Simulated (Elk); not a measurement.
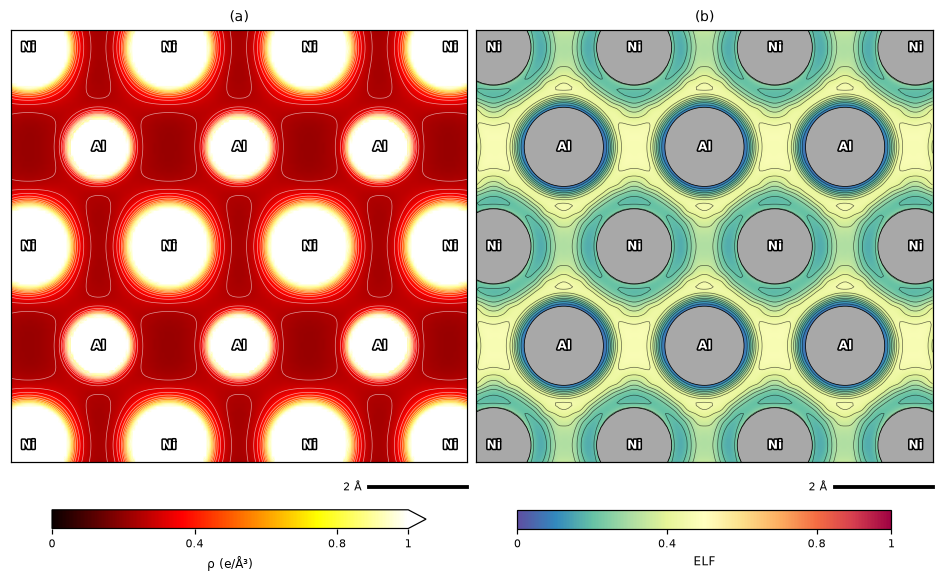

AlNi. (a) total electron density; (b) ELF on the (101̄) plane of the conventional cell. Grey discs cover the atomic cores in the ELF map.

Space group Pm-3m; the SCF solution may not be the lowest one; spin-polarised.

Computed with Elk 11.2.3 (patched build), Kohn-Sham DFT of a periodic cell, LDA, APW+lo.

What does the map show?

The section cuts through Ni and Al sites. Al–Ni (2.50 Å): ρ is about 0.3 e/Å³ halfway, with its minimum of 0.27 e/Å³ about 1.0 Å from Al; the ELF is about 0.40 at the midpoint. Between the atoms the lowest density in this plane is 0.21 e/Å³.

Timing: the LDA band structure behind this (2 atoms in its input) needed 84 s of wall time on 4 threads of Arm Neoverse V2. The command was `OMP_NUM_THREADS=4 elk`. The host was shared with other jobs.
